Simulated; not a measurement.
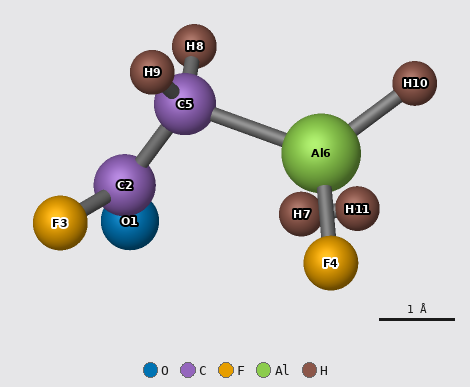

**Figure 1.** The input geometry (ball-and-stick view, seen at a tilt; atoms are numbered from 1 in the order of the input). Sticks mark near contacts.

## Molecular dynamics, with input and output: C2H5AlF2O (part 1 of 2)

The run: molecular dynamics of C2H5AlF2O. Method and program: RKS r2SCAN/6-31G*.

The geometry comes from this level: PBE0-D4/def2-TZVP. Figures and captions count atoms from 1; the log counts them from 0 in places.

**Input file**
```yaml
crystal:
  periodic: [false, false, false]
  atoms:
    - {symbol: O, position_ang: [-1.180813, 1.716480, -0.121697]}
    - {symbol: C, position_ang: [-0.071379, 1.445062, -0.455494]}
    - {symbol: F, position_ang: [0.902677, 2.365955, -0.334186]}
    - {symbol: F, position_ang: [1.131754, -0.582349, 1.971898]}
    - {symbol: C, position_ang: [0.428208, 0.157794, -0.950131]}
    - {symbol: Al, position_ang: [0.507913, -1.131991, 0.547706]}
    - {symbol: H, position_ang: [-1.522749, -0.319734, 0.903268]}
    - {symbol: H, position_ang: [-0.299846, -0.266156, -1.646445]}
    - {symbol: H, position_ang: [1.400113, 0.249786, -1.435217]}
    - {symbol: H, position_ang: [0.308029, -2.676158, 0.329025]}
    - {symbol: H, position_ang: [-1.538508, -1.015788, 1.211772]}
basis:
  gaussian: {orbitals: "6-31G*"}
hamiltonian: {xc: {name: r2SCAN}}
md: {timestep: 2 fs, n_steps: 20, ensemble: nvt_langevin, temperature: 1500, initial_velocities: maxwell_boltzmann, friction: 0.01, seed: 453}
```

Machine: 4 threads of Arm Neoverse V1, 23 GiB of memory available, shared host.

Command:
```bash
dft run in.yaml --threads 4 --pin off --events-out ev --progress --plain --max-ram 10444MiB
```

**The program's output**
```
Functional definition: r2SCAN
  name "r2SCAN"
  cite "Furness, Kaplan, Ning, Perdew & Sun, J. Phys. Chem. Lett. 11, 8208 (2020) doi:10.1021/acs.jpclett.0c02405"
  cite "Furness, Kaplan, Ning, Perdew & Sun, J. Phys. Chem. Lett. 11, 9248 (2020) doi:10.1021/acs.jpclett.0c03077"
  parent r2scan
  parameter k0 = 0.174
  parameter k1 = 0.065
  parameter a1 = 4.9479
  exchange = r2scan_x(k0 = k0, k1 = k1, a1 = a1)
  correlation = r2scan_c
1149 factors; their error is unknown
mean field evaluation 1: about -16221.0931 eV, gradient 6.6e1 eV
mean field evaluation 2: about -16202.7129 eV, gradient 1.2e2 eV
mean field evaluation 4: about -16228.8864 eV, gradient 6.4e0 eV
mean field evaluation 8: about -16228.9731 eV, gradient 2.2e-1 eV
mean field evaluation 16: about -16228.9060 eV, gradient 2.3e-4 eV
mean field -16228.90601797 eV, -596.4012958126 hartree, gradient 1.0e-5 eV, S^2 0.000000; 0 other end points of the search recorded, 0 dependent functions left out
the calculation of the forces begins
reference -16228.90603171 eV, -596.4012963179 hartree; 28, 28 occupied and 76, 76 virtual orbitals, 1149 factors
md step     0: t =     0.00 fs  T =  1363.6 K  F+E_penalty+E_count = -16228.90601797 eV  E_kin = 1.938900 eV  (29 SCF iters)
these checks for a lower state are left out or cut short: starts, cluster_reference, orbital_swaps, neighbouring_geometries, increment
1149 factors; their error is unknown
mean field -16228.65499945 eV, -596.3920710523 hartree, gradient 2.2e-5 eV, S^2 0.000000; 0 other end points of the search recorded, 0 dependent functions left out
[... from here on the field's lines of each further geometry are left out, up to the last ...]
md step     1: t =     2.00 fs  T =  1237.2 K  F+E_penalty+E_count = -16228.65499945 eV  E_kin = 1.759116 eV  (30 SCF iters)
md step     2: t =     4.00 fs  T =  1005.1 K  F+E_penalty+E_count = -16228.42374744 eV  E_kin = 1.429177 eV  (30 SCF iters)
md step     3: t =     6.00 fs  T =   854.3 K  F+E_penalty+E_count = -16228.32671910 eV  E_kin = 1.214744 eV  (31 SCF iters)
md step     4: t =     8.00 fs  T =   701.8 K  F+E_penalty+E_count = -16228.05059024 eV  E_kin = 0.997831 eV  (31 SCF iters)
md step     5: t =    10.00 fs  T =   597.8 K  F+E_penalty+E_count = -16227.85203915 eV  E_kin = 0.849930 eV  (31 SCF iters)
md step     6: t =    12.00 fs  T =   525.4 K  F+E_penalty+E_count = -16227.75552993 eV  E_kin = 0.747052 eV  (31 SCF iters)
md step     7: t =    14.00 fs  T =   532.2 K  F+E_penalty+E_count = -16227.96581587 eV  E_kin = 0.756697 eV  (30 SCF iters)
md step     8: t =    16.00 fs  T =   690.8 K  F+E_penalty+E_count = -16228.18415328 eV  E_kin = 0.982245 eV  (31 SCF iters)
md step     9: t =    18.00 fs  T =   776.9 K  F+E_penalty+E_count = -16228.15942085 eV  E_kin = 1.104588 eV  (31 SCF iters)
md step    10: t =    20.00 fs  T =   752.0 K  F+E_penalty+E_count = -16228.06428184 eV  E_kin = 1.069247 eV  (32 SCF iters)
md step    11: t =    22.00 fs  T =   914.2 K  F+E_penalty+E_count = -16228.20698448 eV  E_kin = 1.299871 eV  (30 SCF iters)
md step    12: t =    24.00 fs  T =   788.9 K  F+E_penalty+E_count = -16228.16746842 eV  E_kin = 1.121651 eV  (31 SCF iters)
md step    13: t =    26.00 fs  T =   865.4 K  F+E_penalty+E_count = -16227.79725074 eV  E_kin = 1.230518 eV  (31 SCF iters)
md step    14: t =    28.00 fs  T =   876.2 K  F+E_penalty+E_count = -16227.61312478 eV  E_kin = 1.245886 eV  (31 SCF iters)
md step    15: t =    30.00 fs  T =   879.6 K  F+E_penalty+E_count = -16227.70713301 eV  E_kin = 1.250609 eV  (32 SCF iters)
md step    16: t =    32.00 fs  T =   820.5 K  F+E_penalty+E_count = -16227.79396713 eV  E_kin = 1.166662 eV  (31 SCF iters)
md step    17: t =    34.00 fs  T =   851.8 K  F+E_penalty+E_count = -16228.15788678 eV  E_kin = 1.211098 eV  (32 SCF iters)
md step    18: t =    36.00 fs  T =   817.0 K  F+E_penalty+E_count = -16228.02089141 eV  E_kin = 1.161641 eV  (30 SCF iters)
md step    19: t =    38.00 fs  T =  1032.6 K  F+E_penalty+E_count = -16228.07137132 eV  E_kin = 1.468258 eV  (31 SCF iters)
the calculation of the forces begins
reference -16228.29600638 eV, -596.3788783004 hartree; 28, 28 occupied and 76, 76 virtual orbitals, 1149 factors
1149 factors; their error is unknown
mean field evaluation 192: about -16228.2958 eV, gradient 2.8e-1 eV
mean field -16228.29599286 eV, -596.3788778034 hartree, gradient 2.3e-5 eV, S^2 0.000000; 1 other end points of the search recorded, 0 dependent functions left out
the calculation of the forces begins
reference -16228.29600638 eV, -596.3788783004 hartree; 28, 28 occupied and 76, 76 virtual orbitals, 1149 factors
md step    20: t =    40.00 fs  T =  1017.1 K  F+E_penalty+E_count = -16228.29599286 eV  E_kin = 1.446204 eV  (30 SCF iters)
```

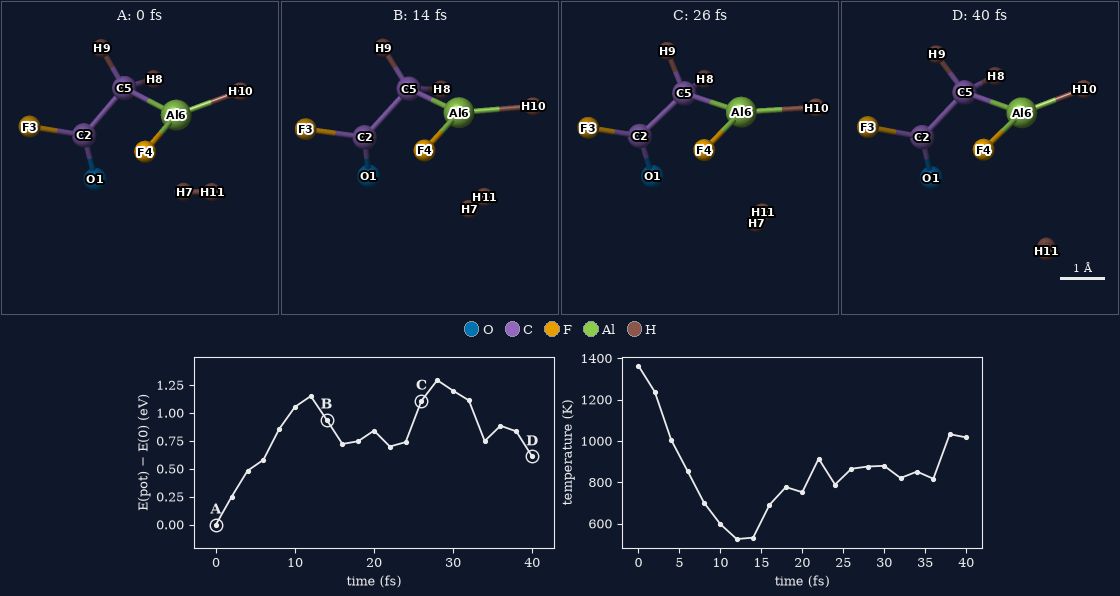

**Figure 2.** Frames of the molecular dynamics (ball-and-stick, seen at a tilt) above the curves, on which the letters mark them. The trajectory kept here has 21 frames over 40 fs. The temperature starts at 1364 K, ranges from 525 to 1364 K and averages 874 K over the second half. The potential energy ends 0.610 eV above its first value. After an unweighted best fit of the last frame on the first, the root-mean-square displacement is 0.54 Å, and H7 has moved furthest (1.11 Å).

```
Total energy: -16228.29600638 eV, -596.3788783004 hartree
Atom 0 at    -1.143172     1.976282    -0.267261 Å, force     2.276757    -0.146159    -0.563752 eV/Å
Atom 1 at    -0.050896     1.515157    -0.531834 Å, force    -0.178948    -0.466313     0.925428 eV/Å
Atom 2 at     1.196297     2.242393    -0.448564 Å, force    -2.183644    -0.400391    -0.022099 eV/Å
Atom 3 at     1.410866    -0.613214     1.929681 Å, force    -0.939795    -1.075657    -0.914039 eV/Å
Atom 4 at     0.326655     0.092981    -0.847617 Å, force     0.563290     0.022746    -0.135799 eV/Å
Atom 5 at     0.511176    -1.314236     0.649459 Å, force     1.483360     3.085379     0.476637 eV/Å
Atom 6 at    -2.134457    -0.097613     2.304109 Å, force    -0.482106     0.193020    -0.593160 eV/Å
Atom 7 at    -0.380557    -0.419423    -1.497314 Å, force    -0.630972     0.295548    -0.274651 eV/Å
Atom 8 at     1.261511     0.188393    -1.442726 Å, force    -0.165634    -0.488105     0.492839 eV/Å
Atom 9 at     0.109443    -2.774081     0.493891 Å, force    -0.265900    -0.819051     0.060049 eV/Å
Atom 10 at    -1.671847    -0.275154     2.830917 Å, force     0.523592    -0.201016     0.548547 eV/Å
Dipole moment:    -0.029392    -0.848011    -0.267421 e Å
```

**Trajectory as extended XYZ (Å, eV, eV/Å), 19 of the 21 frames kept, from step=0 to step=20**
```
11
Properties=species:S:1:pos:R:3:forces:R:3 step=0 time_fs=0.0 energy=-16228.90602 temperature=1363.6
O    -1.1808    1.7165   -0.1217   -1.3239   0.2380   0.3955
C    -0.0714    1.4451   -0.4555    0.7078  -0.3489  -0.3309
F     0.9027    2.3660   -0.3342    0.5119   0.3662   0.0614
F     1.1318   -0.5823    1.9719    0.1317   0.0530   0.2024
C     0.4282    0.1578   -0.9501    0.0270  -0.1914   0.0295
Al    0.5079   -1.1320    0.5477    0.0128   0.0450  -0.0869
H    -1.5227   -0.3197    0.9033   -0.0673  -0.2352   0.0943
H    -0.2998   -0.2662   -1.6464   -0.0868  -0.0734  -0.1200
H     1.4001    0.2498   -1.4352    0.1286   0.0145  -0.0957
H     0.3080   -2.6762    0.3290   -0.0357  -0.1189  -0.0061
H    -1.5385   -1.0158    1.2118   -0.0061   0.2510  -0.1436
11
Properties=species:S:1:pos:R:3:forces:R:3 step=1 time_fs=2.0 energy=-16228.65500 temperature=1237.2
O    -1.1667    1.7429   -0.1407   -1.9462   0.0597   0.6785
C    -0.0607    1.4371   -0.4313    0.6726  -0.2033  -0.9535
F     0.8901    2.3914   -0.3397    0.8093  -0.1410   0.0011
F     1.1358   -0.5800    1.9653    0.0368  -0.1009  -0.1587
C     0.4209    0.1296   -0.9264    0.6376   0.0798  -1.0801
Al    0.5042   -1.1505    0.5341    0.7050   1.8620   1.0089
H    -1.5064   -0.3363    1.0461   -0.1390   1.3705  -0.5945
H    -0.3240   -0.3720   -1.6048    0.4148   0.7279   0.3701
H     1.3962    0.2653   -1.4735   -0.7971  -0.3112   0.4768
H     0.2472   -2.5881    0.4107   -0.3602  -1.9972  -0.2807
H    -1.4561   -0.9970    1.3091   -0.0337  -1.3463   0.5321
11
Properties=species:S:1:pos:R:3:forces:R:3 step=2 time_fs=4.0 energy=-16228.42375 temperature=1005.1
O    -1.1569    1.7707   -0.1621   -1.7612  -0.3768   0.7406
C    -0.0478    1.4261   -0.4098   -0.0146   0.3732  -1.2453
F     0.8818    2.4148   -0.3447    1.0203  -0.6995  -0.0355
F     1.1414   -0.5782    1.9616    0.0146  -0.2436  -0.4324
C     0.4158    0.1040   -0.9054    0.3341   0.3551  -1.0476
Al    0.5021   -1.1653    0.5253    1.0799   2.1705   1.8088
H    -1.4954   -0.3010    1.1459    0.1545  -1.1754   0.3756
H    -0.3369   -0.4575   -1.5409    0.3876   1.1445   0.3418
H     1.3473    0.2607   -1.4873   -0.3080  -0.3855   0.2840
H     0.1723   -2.5739    0.4700   -0.5006  -2.3977  -0.3168
H    -1.3792   -1.0330    1.4295   -0.4067   1.2352  -0.4732
11
Properties=species:S:1:pos:R:3:forces:R:3 step=3 time_fs=6.0 energy=-16228.32672 temperature=854.3
O    -1.1514    1.7960   -0.1855   -1.0206  -0.9885   0.6716
C    -0.0361    1.4117   -0.3918   -1.0756   1.2565  -1.3425
F     0.8780    2.4331   -0.3492    1.1452  -1.2583  -0.0362
F     1.1450   -0.5754    1.9576    0.0412  -0.3420  -0.4888
C     0.4138    0.0787   -0.8882   -0.7241   0.6678   0.0777
Al    0.5029   -1.1747    0.5243    0.8274   0.3458   2.2178
H    -1.4790   -0.3205    1.2423    0.1326  -0.7477   0.2181
H    -0.3423   -0.5174   -1.4605    0.0156   1.1683  -0.0497
H     1.2786    0.2451   -1.4762    1.1953  -0.2334  -0.7045
H     0.0659   -2.6457    0.4986   -0.0794  -0.7079  -0.2578
H    -1.3145   -1.0256    1.5225   -0.4577   0.8394  -0.3056
11
Properties=species:S:1:pos:R:3:forces:R:3 step=4 time_fs=8.0 energy=-16228.05059 temperature=701.8
O    -1.1488    1.8183   -0.2074   -0.4851  -1.4781   0.6197
C    -0.0318    1.4016   -0.3801   -1.5731   1.8615  -1.4402
F     0.8785    2.4470   -0.3542    1.1438  -1.7126  -0.0104
F     1.1499   -0.5701    1.9521    0.0700  -0.4201  -0.4492
C     0.4116    0.0516   -0.8754   -0.7236   1.4016   0.5764
Al    0.5064   -1.1848    0.5281    0.4192  -1.2194   2.4129
H    -1.4645   -0.3806    1.3424   -0.7230   2.0463  -0.9118
H    -0.3609   -0.5439   -1.3933   -0.2369   0.9965  -0.4973
H     1.2651    0.2339   -1.4643    1.3205  -0.2853  -0.9640
H    -0.0455   -2.7367    0.5080    0.4484   0.7354  -0.2026
H    -1.2599   -0.9940    1.5938    0.3397  -1.9258   0.8665
11
Properties=species:S:1:pos:R:3:forces:R:3 step=6 time_fs=12.0 energy=-16227.75553 temperature=525.4
O    -1.1444    1.8544   -0.2380   -1.5811  -1.3124   0.6672
C    -0.0522    1.4069   -0.3824    0.5297   1.4875  -1.5449
F     0.8890    2.4554   -0.3623    0.8985  -1.9846   0.0211
F     1.1660   -0.5626    1.9407    0.3521  -0.4232  -0.1027
C     0.4040    0.0149   -0.8615    0.7095   2.6809  -0.7699
Al    0.5209   -1.2085    0.5480   -0.3729  -2.0455   1.8665
H    -1.4886   -0.3587    1.5137    0.6875  -1.2535   0.3418
H    -0.4659   -0.4747   -1.3506    0.4744   0.6689  -0.6248
H     1.3510    0.2115   -1.4810   -1.4920  -0.7412   0.5215
H    -0.2033   -2.8186    0.5084    1.0077   1.5459  -0.0697
H    -1.1083   -1.0229    1.7473   -1.2133   1.3773  -0.3063
```

Cost: the run behind this (11 atoms in its input) took 50 s (wall time) on 4 threads of Arm Neoverse V1. The machine was shared with other jobs. The program was a development build.
